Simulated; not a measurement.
System: EuMg₂Sb₂, space group P-3m1, 5 atoms in the cell, EuMg2Sb2 type.

```xyz
5
Lattice="4.7256 0.0000 0.0000 -2.3628 4.0925 0.0000 0.0000 0.0000 7.6717" Properties=species:S:1:pos:R:3 pbc="T T T"
Eu    0.0000    0.0000    0.0000
Mg    0.0000    2.7283    4.8433
Mg    2.3628    1.3642    2.8284
Sb    2.3628    1.3642    5.7570
Sb    0.0000    2.7283    1.9146
```

Computed with an electronic-structure code: DFT LDA, scalar-relativistic, plane waves, PAW, spin-polarised, 8×8×4 k mesh, 420 eV cutoff, Gaussian smearing of 0.05 eV.

How will the Eu f shell be filled?

Counting eigenvalues over 0.6 as filled, Eu has 7 filled f states (f⁷), 7 up and 0 down; the eigenvalues sum to 6.9.

Spin-orbit coupling is left out, which matters for Eu. Open shells can settle in several states, and this one need not be the lowest.

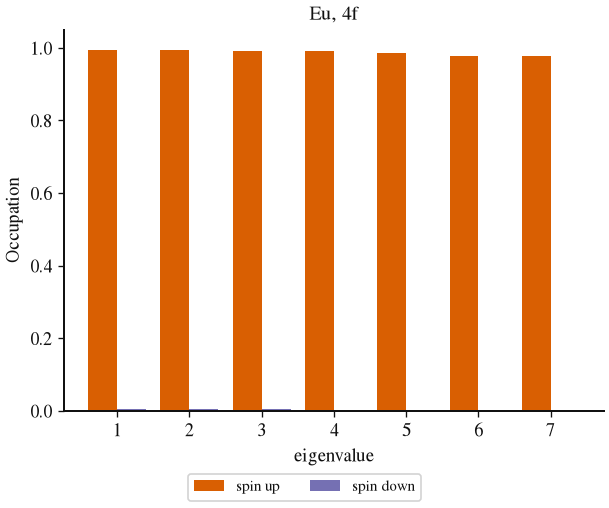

Eigenvalues of the local occupation matrix of the f shell (Löwdin-orthogonalised atomic projectors).

The LDA single point behind this (5 atoms in its input) needed 10 s on 4 threads of Arm Neoverse V2, with a peak memory of 0.69 GiB. The host was shared, and the program was a development build.
